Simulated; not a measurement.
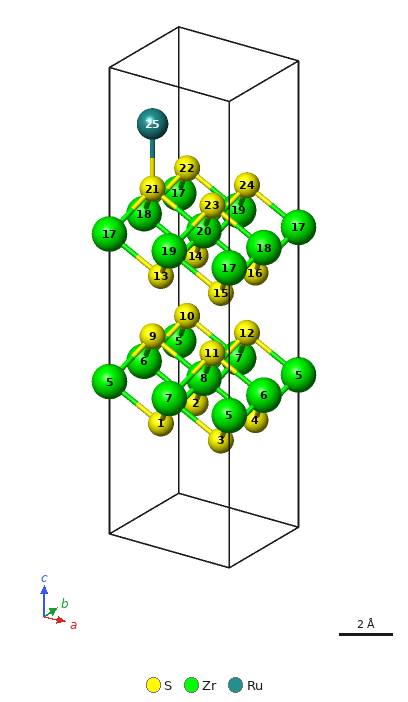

*The structure as given in the input (ball-and-stick view of the cell of the calculation, with the vacuum cut short, seen slightly off an axis; atoms are numbered from 1 in the order of the input). An atom can appear more than once, as a periodic image.*

# Geometry relaxation of Zr8RuS16 (part 1 of 4)

System: Zr8RuS16 (slab, 25 atoms in the cell).
Method: DFT PBE+D3(BJ), scalar-relativistic, plane waves, PAW, spin-polarised.

The structure derives from an entry of the Crystallography Open Database. The input holds or restrains some coordinates. Forces given for the steps count only the free coordinates. It belongs to a series of runs on one base structure; here: Ru put at a top S site. Figures and captions count atoms from 1; the log counts them from 0 in places.

**Input**
```yaml
crystal:
  lattice:
    - [7.2700393847, 0.0, 0.0]
    - [-3.6350196924, 6.2960387937, 0.0]
    - [0.0, 0.0, 27.6441542176]
  atoms:
    - { symbol: S, position: [0.3333333333, 0.1666666667, 0.3074791123] }
    - { symbol: S, position: [0.3333333333, 0.6666666667, 0.3074791123] }
    - { symbol: S, position: [0.8333333333, 0.1666666667, 0.3074791123] }
    - { symbol: S, position: [0.8333333333, 0.6666666667, 0.3074791123] }
    - { symbol: Zr, position: [0.0, 0.0, 0.3603186521] }
    - { symbol: Zr, position: [0.0, 0.5, 0.3603186521] }
    - { symbol: Zr, position: [0.5, 0.0, 0.3603186521] }
    - { symbol: Zr, position: [0.5, 0.5, 0.3603186521] }
    - { symbol: S, position: [0.1666666667, 0.3333333333, 0.4131581918] }
    - { symbol: S, position: [0.1666666667, 0.8333333333, 0.4131581918] }
    - { symbol: S, position: [0.6666666667, 0.3333333333, 0.4131581918] }
    - { symbol: S, position: [0.6666666667, 0.8333333333, 0.4131581918] }
    - { symbol: S, position: [0.3333333333, 0.1666666667, 0.5157880688] }
    - { symbol: S, position: [0.3333333333, 0.6666666667, 0.5157880688] }
    - { symbol: S, position: [0.8333333333, 0.1666666667, 0.5157880688] }
    - { symbol: S, position: [0.8333333333, 0.6666666667, 0.5157880688] }
    - { symbol: Zr, position: [0.0, 0.0, 0.5686836851] }
    - { symbol: Zr, position: [0.0, 0.5, 0.5686836851] }
    - { symbol: Zr, position: [0.5, 0.0, 0.5686836851] }
    - { symbol: Zr, position: [0.5, 0.5, 0.5686836851] }
    - { symbol: S, position: [0.1666666667, 0.3333333333, 0.6217529516] }
    - { symbol: S, position: [0.1666666667, 0.8333333333, 0.6217529516] }
    - { symbol: S, position: [0.6666666667, 0.3333333333, 0.6217529516] }
    - { symbol: S, position: [0.6666666667, 0.8333333333, 0.6217529516] }
    - { symbol: Ru, position: [0.1666666667, 0.3333333333, 0.7129114649], spin: 4.0 }
basis:
  ecutwfc: 420
kpoints:
  mp_grid: { grid: [6, 6, 1] }
hamiltonian:
  xc: pbe
  dispersion: d3bj
scf:
  occupations: { method: gaussian, width: 0.05 }
output:
  forces: true
  eigenvalues: true
  populations: true
  write_density: true
  write_potential: true
  elf: true
  volumetric_format: npy
magnetization:
  spin_polarized: true
relax:
  adjacent_minimum: "off"
  f_tol: 0.03
  max_steps: 70
  constraints: [{ sites: [0, 1, 2, 3, 4, 5, 6, 7, 8, 9, 10, 11] }]
efield:
  axis: 3
  dipole_correction: true
  ramp_width: 0.04
```

Machine: 4 threads of Intel Xeon @ 2.50GHz (Skylake/Cascade Lake), 32 GiB of memory available, shared host.

Launch command:
```bash
dft run input.yaml --threads 4 --pin off --max-ram 10240MiB --backend cpu --events-out ev --progress --plain --runs-dir out
```

**Output**
```
Engine: dft, x86_64-unknown-linux-gnu
Pseudopotentials: kind: paw
Pseudopotential: S, paw, valence charge 6, recommended cutoff 420 eV (normal), S.paw
Pseudopotential: Zr, paw, valence charge 12, recommended cutoff 420 eV (normal), Zr.paw
Pseudopotential: Ru, paw, valence charge 16, recommended cutoff 420 eV (normal), Ru.paw
Functional definition: PBE
  parameter kappa = 0.804
  parameter beta = 0.06672455060314922
  exchange = pbe_x(kappa = kappa, mu = beta*pi^2/3)
  correlation = pbe_c(beta = beta)
Crystal: 25 atoms, lattice volume = 1265.341 Å³
Basis set: ecut = 420 eV, 24645 PW (Γ), exchange–correlation on 100×100×384 points (8 copies of the dense FFT grid, shifted against one another)
Bands: 131, of which v1, the nominal top of the filled ones, is band 104 counted from 1 (103 counted from 0)
Symmetry: 6 space group operations
k-points: 7 of 36 (time reversal used)
Non-local potential: S, projectors of the file, l = 0: 2, l = 1: 2, l = 2: 2
Non-local potential: Zr, projectors of the file, l = 0: 3, l = 1: 2, l = 2: 2, l = 3: 2
Non-local potential: Ru, projectors of the file, l = 0: 3, l = 1: 2, l = 2: 2, l = 3: 1
PAW form: soft (Blöchl's): semilocal exchange-correlation on the pseudo side does not see the compensation charge
PAW one-centre angular grid: S, 110 points (default); XC on 64 Gauss nodes
PAW one-centre angular grid: Zr, 590 points (default); XC on 64 Gauss nodes
PAW one-centre angular grid: Ru, 590 points (default); XC on 64 Gauss nodes
Starting moments: Σ|m| = 4 μB on 1 of 25 sites
Initial wavefunctions: pseudopotential atomic-orbital guess
Functional: x = pbe(κ = 0.804, μ = 0.2195149727645171), c = pbe(β = 0.06672455060314922)
SCF iter   1: F=—  HF=-53828.592794 eV  |F-HF|=—  |Δ(HF+E_count)|=         —  Δρ=1.91e-2 (↑1.67e-2 ↓1.91e-2)  dr2=4.47e1  dr2_m=2.31e-1  M=3.423 μB ∫|m|=4.063 μB  β_m=1.00  ethr=3.10e-3  p=0.000 e·Å  D=1.19e-8 V/Å  ΔV_dip=-0.00 eV  dr2_dipole=8.88e0  V_vac-E_F(+/−)=6.06/6.06 eV  ⟨swp⟩=7.9  Hψ=7973  notcnv=0  defer=19
Mixer restart at iter 1: flushing history
efield: sawtooth ramp at fractional position 0.9902 (placed from the atoms, in the widest stretch of the axis that holds none; the zero of the levels goes with the place), width 0.0400; the density the first Hamiltonian is built on has a dipole p = 0.000 e·Å; the dipole correction subtracts the counter field D = 1.19e-8 V/Å, which shifts the + side's vacuum level by -0.00 eV against the − side's; the planar-averaged density in the ramp window peaks in size at 1.1e-7 e/Å³
preconditioner: auto → LDOS  [metal: Δε(μ)=0.013 eV  Ē_g=7.790 eV  σ=0.050 eV  W_gap=0.15  n_scr=178 (ndim 8)  ℏωp=12.2 eV  f_vac=0.524  D(μ)=22.82/eV (n_scr^D=122)]
spin=Collinear: LDOS preconditioning applied to the charge; magnetization (m = ρ↑ − ρ↓) channel mixes plain (no charge-response kernel on spin).
SCF iter   2: F=—  HF=-53823.684462 eV  |F-HF|=—  |Δ(HF+E_count)|=    4.91e0  Δρ=1.09e-2 (↑1.09e-2 ↓1.09e-2)  dr2=1.89e1  dr2_m=4.82e-2  M=3.064 μB ∫|m|=3.867 μB  β_m=0.46  ethr=3.10e-3  p=0.014 e·Å  D=2.02e-3 V/Å  ΔV_dip=-0.06 eV  dr2_dipole=5.38e0  V_vac-E_F(+/−)=5.53/5.59 eV  ⟨swp⟩=2.0  Hψ=3097  notcnv=0  defer=233
density mixer auto → msr1: a metal under ldos (density of states about μ 0.73 of a free-electron gas's, 178 screened modes)
SCF iter   3: F=—  HF=-53821.100204 eV  |F-HF|=—  |Δ(HF+E_count)|=    2.58e0  Δρ=5.99e-3 (↑5.99e-3 ↓5.24e-3)  dr2=1.96e0  dr2_m=2.23e-1  M=2.756 μB ∫|m|=3.457 μB  β_m=0.62  ethr=3.10e-3  p=0.293 e·Å  D=4.20e-2 V/Å  ΔV_dip=-1.16 eV  dr2_dipole=8.79e-1  V_vac-E_F(+/−)=4.20/5.36 eV  ⟨swp⟩=3.4  Hψ=3048  notcnv=0  defer=235
SCF iter   4: F=—  HF=-53821.328089 eV  |F-HF|=—  |Δ(HF+E_count)|=   2.28e-1  Δρ=2.50e-3 (↑2.42e-3 ↓2.50e-3)  dr2=5.58e-1  dr2_m=4.98e-2  M=3.451 μB ∫|m|=3.571 μB  β_m=0.64  ethr=9.44e-4  p=0.552 e·Å  D=7.89e-2 V/Å  ΔV_dip=-2.18 eV  dr2_dipole=1.49e-1  V_vac-E_F(+/−)=3.39/5.57 eV  ⟨swp⟩=3.4  Hψ=2450  notcnv=0  defer=264
SCF iter   5: F=—  HF=-53821.393138 eV  |F-HF|=—  |Δ(HF+E_count)|=   6.50e-2  Δρ=2.03e-3 (↑1.09e-3 ↓2.03e-3)  dr2=2.89e-1  dr2_m=1.78e-2  M=3.448 μB ∫|m|=3.548 μB  β_m=0.72  ethr=2.68e-4  p=0.519 e·Å  D=7.43e-2 V/Å  ΔV_dip=-2.05 eV  dr2_dipole=1.03e-1  V_vac-E_F(+/−)=3.59/5.65 eV  ⟨swp⟩=3.2  Hψ=2190  notcnv=0  defer=249
SCF iter   6: F=—  HF=-53821.406809 eV  |F-HF|=—  |Δ(HF+E_count)|=         —  Δρ=1.33e-3 (↑6.03e-4 ↓1.33e-3)  dr2=9.77e-2  dr2_m=6.16e-3  M=3.506 μB ∫|m|=3.578 μB  β_m=0.72  ethr=1.39e-4  p=0.421 e·Å  D=6.03e-2 V/Å  ΔV_dip=-1.67 eV  dr2_dipole=6.17e-3  V_vac-E_F(+/−)=3.77/5.44 eV  ⟨swp⟩=2.7  Hψ=2401  notcnv=0  defer=249
SCF iter   7: F=—  HF=-53821.418692 eV  |F-HF|=—  |Δ(HF+E_count)|=   1.19e-2  Δρ=8.62e-4 (↑5.49e-4 ↓8.62e-4)  dr2=1.09e-1  dr2_m=1.97e-3  M=3.500 μB ∫|m|=3.559 μB  β_m=0.56  ethr=4.70e-5  p=0.455 e·Å  D=6.50e-2 V/Å  ΔV_dip=-1.80 eV  dr2_dipole=2.48e-2  V_vac-E_F(+/−)=3.82/5.61 eV  ⟨swp⟩=2.3  Hψ=3203  notcnv=0  defer=255
SCF iter   8: F=—  HF=-53821.408006 eV  |F-HF|=—  |Δ(HF+E_count)|=   1.07e-2  Δρ=7.36e-4 (↑3.02e-4 ↓7.36e-4)  dr2=2.48e-2  dr2_m=1.93e-3  M=3.483 μB ∫|m|=3.542 μB  β_m=0.52  ethr=4.70e-5  p=0.398 e·Å  D=5.69e-2 V/Å  ΔV_dip=-1.57 eV  dr2_dipole=2.27e-3  V_vac-E_F(+/−)=3.83/5.40 eV  ⟨swp⟩=2.0  Hψ=2597  notcnv=0  defer=251
SCF iter   9: F=—  HF=-53821.408689 eV  |F-HF|=—  |Δ(HF+E_count)|=   6.82e-4  Δρ=4.83e-4 (↑2.05e-4 ↓4.83e-4)  dr2=5.01e-3  dr2_m=8.68e-4  M=3.466 μB ∫|m|=3.524 μB  β_m=0.47  ethr=1.19e-5  p=0.407 e·Å  D=5.81e-2 V/Å  ΔV_dip=-1.61 eV  dr2_dipole=8.08e-4  V_vac-E_F(+/−)=3.83/5.43 eV  ⟨swp⟩=2.0  Hψ=3161  notcnv=0  defer=252
SCF iter  10: F=—  HF=-53821.409398 eV  |F-HF|=—  |Δ(HF+E_count)|=   7.09e-4  Δρ=2.76e-4 (↑1.44e-4 ↓2.76e-4)  dr2=3.26e-3  dr2_m=3.50e-4  M=3.459 μB ∫|m|=3.516 μB  β_m=0.54  ethr=2.41e-6  p=0.407 e·Å  D=5.83e-2 V/Å  ΔV_dip=-1.61 eV  dr2_dipole=1.87e-3  V_vac-E_F(+/−)=3.81/5.43 eV  ⟨swp⟩=2.0  Hψ=3296  notcnv=0  defer=253
SCF iter  11: F=—  HF=-53821.409810 eV  |F-HF|=—  |Δ(HF+E_count)|=   4.12e-4  Δρ=1.78e-4 (↑8.92e-5 ↓1.78e-4)  dr2=1.66e-3  dr2_m=1.21e-4  M=3.459 μB ∫|m|=3.516 μB  β_m=0.52  ethr=1.57e-6  p=0.416 e·Å  D=5.95e-2 V/Å  ΔV_dip=-1.65 eV  dr2_dipole=5.36e-4  V_vac-E_F(+/−)=3.79/5.44 eV  ⟨swp⟩=2.0  Hψ=3231  notcnv=0  defer=253
SCF iter  12: F=—  HF=-53821.409892 eV  |F-HF|=—  |Δ(HF+E_count)|=   8.20e-5  Δρ=7.05e-5 (↑4.96e-5 ↓7.05e-5)  dr2=3.01e-4  dr2_m=1.98e-5  M=3.454 μB ∫|m|=3.511 μB  β_m=0.46  ethr=8.00e-7  p=0.423 e·Å  D=6.05e-2 V/Å  ΔV_dip=-1.67 eV  dr2_dipole=1.73e-5  V_vac-E_F(+/−)=3.78/5.45 eV  ⟨swp⟩=2.0  Hψ=3252  notcnv=0  defer=253
SCF iter  13: F=—  HF=-53821.409893 eV  |F-HF|=—  |Δ(HF+E_count)|=   1.08e-6  Δρ=4.68e-5 (↑3.17e-5 ↓4.68e-5)  dr2=4.04e-5  dr2_m=1.24e-5  M=3.454 μB ∫|m|=3.511 μB  β_m=0.56  ethr=1.45e-7  p=0.425 e·Å  D=6.08e-2 V/Å  ΔV_dip=-1.68 eV  dr2_dipole=9.21e-6  V_vac-E_F(+/−)=3.77/5.45 eV  ⟨swp⟩=2.0  Hψ=3189  notcnv=0  defer=253
SCF iter  14: F=—  HF=-53821.409933 eV  |F-HF|=—  |Δ(HF+E_count)|=   4.01e-5  Δρ=2.79e-5 (↑1.87e-5 ↓2.79e-5)  dr2=2.51e-5  dr2_m=4.02e-6  M=3.454 μB ∫|m|=3.510 μB  β_m=0.56  ethr=1.94e-8  p=0.425 e·Å  D=6.07e-2 V/Å  ΔV_dip=-1.68 eV  dr2_dipole=4.58e-6  V_vac-E_F(+/−)=3.77/5.45 eV  ⟨swp⟩=2.5  Hψ=3324  notcnv=0  defer=253
SCF iter  15: F=-53821.409939 eV  HF=-53821.409944 eV  |F-HF|=5.23e-6  |Δ(HF+E_count)|=   1.14e-5  Δρ=1.19e-5 (↑1.12e-5 ↓1.19e-5)  dr2=9.99e-6  dr2_m=8.54e-7  M=3.450 μB ∫|m|=3.507 μB  ethr=1.08e-8  p=0.424 e·Å  D=6.06e-2 V/Å  ΔV_dip=-1.68 eV  dr2_dipole=6.76e-7  V_vac-E_F(+/−)=3.77/5.45 eV  ⟨swp⟩=26.1  Hψ=19608  notcnv=0
SCF 1 converged in 15 iterations: F = -53821.409939 eV  dr2 = 9.99e-6
  greatest PAW one-centre occupation: 1.002 electrons in one spin orbital (limit 2), on the Ru atom at site 24 (counted from 0), in its partial waves of l = 0
relax step   1: F+E_penalty+E_count = -53821.40993902 eV  Δ(F+E_penalty+E_count) = +0.000e0 eV  max|allowed force component| = 1.363e0 eV/Å  Δτ_max = 0.0000 Å  (15 SCF iters, dr2 threshold 2.25e-5 eV, accepted)
Initial density: handed on by an earlier stage of this run
Starting moments: Σ|m| = 4 μB on 1 of 25 sites; this step starts from the density that it was given
Initial wavefunctions: those handed on with the density
iter 1 solved again at ethr=1.93e-4 eV; its pass at ethr=3.10e-3 eV (dr2=4.01e-1 eV) is discarded
SCF iter   1: F=—  HF=-53821.147346 eV  |F-HF|=—  |Δ(HF+E_count)|=         —  Δρ=1.07e-2 (↑5.40e-3 ↓1.07e-2)  dr2=3.94e-1  dr2_m=5.08e-1  M=2.881 μB ∫|m|=3.043 μB  β_m=1.00  ethr=1.93e-4  p=0.424 e·Å  D=6.06e-2 V/Å  ΔV_dip=-1.68 eV  dr2_dipole=3.94e-2  V_vac-E_F(+/−)=3.68/5.36 eV  ⟨swp⟩=1.8  Hψ=6000  notcnv=0  defer=222
efield: sawtooth ramp at fractional position 0.9902 (handed on by an earlier solve), width 0.0400; the density the first Hamiltonian is built on has a dipole p = 0.424 e·Å; the dipole correction subtracts the counter field D = 6.06e-2 V/Å, which shifts the + side's vacuum level by -1.68 eV against the − side's; the planar-averaged density in the ramp window peaks in size at 2.7e-7 e/Å³
preconditioner: auto → LDOS  [metal: Δε(μ)=0.041 eV  Ē_g=7.065 eV  σ=0.050 eV  W_gap=0.44  n_scr=178 (ndim 8)  ℏωp=12.2 eV  f_vac=0.536  D(μ)=7.75/eV (n_scr^D=26)]
spin=Collinear: LDOS preconditioning applied to the charge; magnetization (m = ρ↑ − ρ↓) channel mixes plain (no charge-response kernel on spin).
SCF iter   2: F=—  HF=-53821.587040 eV  |F-HF|=—  |Δ(HF+E_count)|=   4.40e-1  Δρ=3.95e-3 (↑3.34e-3 ↓3.95e-3)  dr2=2.41e-1  dr2_m=5.45e-3  M=2.744 μB ∫|m|=3.029 μB  β_m=0.33  ethr=1.90e-4  p=0.441 e·Å  D=6.31e-2 V/Å  ΔV_dip=-1.74 eV  dr2_dipole=4.64e-2  V_vac-E_F(+/−)=3.61/5.35 eV  ⟨swp⟩=2.8  Hψ=3507  notcnv=0  defer=229
density mixer auto → msr1: a metal under ldos (density of states about μ 0.69 of a free-electron gas's, 178 screened modes)
SCF iter   3: F=—  HF=-53821.585374 eV  |F-HF|=—  |Δ(HF+E_count)|=   1.67e-3  Δρ=2.49e-3 (↑2.49e-3 ↓1.83e-3)  dr2=1.18e-1  dr2_m=3.14e-3  M=2.715 μB ∫|m|=3.026 μB  β_m=0.65  ethr=1.16e-4  p=0.467 e·Å  D=6.68e-2 V/Å  ΔV_dip=-1.85 eV  dr2_dipole=3.01e-2  V_vac-E_F(+/−)=3.52/5.36 eV  ⟨swp⟩=2.1  Hψ=2022  notcnv=0  defer=229
SCF iter   4: F=—  HF=-53821.586878 eV  |F-HF|=—  |Δ(HF+E_count)|=   1.50e-3  Δρ=3.62e-4 (↑2.28e-4 ↓3.62e-4)  dr2=1.94e-3  dr2_m=8.09e-4  M=2.691 μB ∫|m|=2.987 μB  β_m=0.68  ethr=5.67e-5  p=0.525 e·Å  D=7.51e-2 V/Å  ΔV_dip=-2.08 eV  dr2_dipole=4.99e-4  V_vac-E_F(+/−)=3.32/5.39 eV  ⟨swp⟩=2.2  Hψ=3325  notcnv=0  defer=225
SCF iter   5: F=—  HF=-53821.587759 eV  |F-HF|=—  |Δ(HF+E_count)|=   8.81e-4  Δρ=1.98e-4 (↑1.38e-4 ↓1.98e-4)  dr2=6.63e-4  dr2_m=2.12e-4  M=2.691 μB ∫|m|=2.982 μB  β_m=0.76  ethr=9.33e-7  p=0.533 e·Å  D=7.62e-2 V/Å  ΔV_dip=-2.11 eV  dr2_dipole=1.66e-4  V_vac-E_F(+/−)=3.29/5.40 eV  ⟨swp⟩=3.0  Hψ=3620  notcnv=0  defer=224
SCF iter   6: F=—  HF=-53821.588478 eV  |F-HF|=—  |Δ(HF+E_count)|=   7.19e-4  Δρ=1.48e-4 (↑9.94e-5 ↓1.48e-4)  dr2=3.58e-3  dr2_m=5.48e-5  M=2.685 μB ∫|m|=2.975 μB  β_m=0.58  ethr=3.19e-7  p=0.544 e·Å  D=7.79e-2 V/Å  ΔV_dip=-2.15 eV  dr2_dipole=5.56e-4  V_vac-E_F(+/−)=3.28/5.43 eV  ⟨swp⟩=2.6  Hψ=3357  notcnv=0  defer=224  recentre
SCF iter   7: F=—  HF=-53821.588070 eV  |F-HF|=—  |Δ(HF+E_count)|=   4.08e-4  Δρ=8.70e-5 (↑3.27e-5 ↓8.70e-5)  dr2=1.92e-4  dr2_m=2.85e-5  M=2.684 μB ∫|m|=2.974 μB  β_m=0.68  ethr=3.19e-7  p=0.538 e·Å  D=7.70e-2 V/Å  ΔV_dip=-2.13 eV  dr2_dipole=1.15e-6  V_vac-E_F(+/−)=3.27/5.40 eV  ⟨swp⟩=2.1  Hψ=2718  notcnv=0  defer=221
SCF iter   8: F=—  HF=-53821.588149 eV  |F-HF|=—  |Δ(HF+E_count)|=   7.88e-5  Δρ=6.97e-5 (↑1.51e-5 ↓6.97e-5)  dr2=4.96e-5  dr2_m=1.51e-5  M=2.681 μB ∫|m|=2.971 μB  β_m=0.77  ethr=9.21e-8  p=0.541 e·Å  D=7.74e-2 V/Å  ΔV_dip=-2.14 eV  dr2_dipole=6.42e-6  V_vac-E_F(+/−)=3.27/5.41 eV  ⟨swp⟩=2.2  Hψ=3313  notcnv=0  defer=224
iter 9 did not close the SCF: its close was put off for a magnetic moment that had not settled (scf_convergence_deferred on its scf_iter line)
SCF iter   9: F=-53821.588162 eV  HF=-53821.588188 eV  |F-HF|=2.59e-5  |Δ(HF+E_count)|=   3.91e-5  Δρ=4.74e-5 (↑1.66e-5 ↓4.74e-5)  dr2=4.08e-5  dr2_m=7.84e-6  M=2.680 μB ∫|m|=2.969 μB  β_m=0.75  ethr=2.38e-8  p=0.541 e·Å  D=7.74e-2 V/Å  ΔV_dip=-2.14 eV  dr2_dipole=4.06e-9  V_vac-E_F(+/−)=3.26/5.40 eV  ⟨swp⟩=21.6  Hψ=19642  notcnv=0
SCF iter  10: F=-53821.588162 eV  HF=-53821.588197 eV  |F-HF|=3.47e-5  |Δ(HF+E_count)|=   8.60e-6  Δρ=3.28e-5 (↑1.43e-5 ↓3.28e-5)  dr2=4.02e-5  dr2_m=3.70e-6  M=2.680 μB ∫|m|=2.968 μB  ethr=1.96e-8  p=0.541 e·Å  D=7.74e-2 V/Å  ΔV_dip=-2.14 eV  dr2_dipole=1.53e-6  V_vac-E_F(+/−)=3.26/5.40 eV  ⟨swp⟩=12.9  Hψ=16556  notcnv=0
SCF 2 converged in 10 iterations: F = -53821.588162 eV  dr2 = 4.02e-5
[... from here on the iterations of each SCF are left out, up to the last one ...]
relax step   2: F+E_penalty+E_count = -53821.58816216 eV  Δ(F+E_penalty+E_count) = -1.782e-1 eV  max|allowed force component| = 1.201e0 eV/Å  Δτ_max = 0.1931 Å  (10 SCF iters, dr2 threshold 1.00e-4 eV, accepted)
[... from here on the SCF iterations and repeated set-up lines of each step are left out, up to the last step ...]
SCF 3 converged in 63 iterations: F = -53821.722492 eV  dr2 = 3.01e-6
relax step   3: F+E_penalty+E_count = -53821.72249154 eV  Δ(F+E_penalty+E_count) = -1.343e-1 eV  max|allowed force component| = 1.921e0 eV/Å  Δτ_max = 0.1950 Å  (63 SCF iters, dr2 threshold 9.01e-5 eV, accepted)
SCF 4 converged in 7 iterations: F = -53821.819009 eV  dr2 = 9.86e-6
relax step   4: F+E_penalty+E_count = -53821.81900895 eV  Δ(F+E_penalty+E_count) = -9.652e-2 eV  max|allowed force component| = 6.791e-2 eV/Å  Δτ_max = 0.0613 Å  (7 SCF iters, dr2 threshold 1.00e-4 eV, accepted)
```

Time and hardware: the PBE+D3(BJ) relaxation behind this (25 atoms in its input) took 24 min (wall time) on 4 threads of Intel Xeon Platinum 8259CL (Skylake/Cascade Lake). The machine was shared with other jobs. The program was a development build.
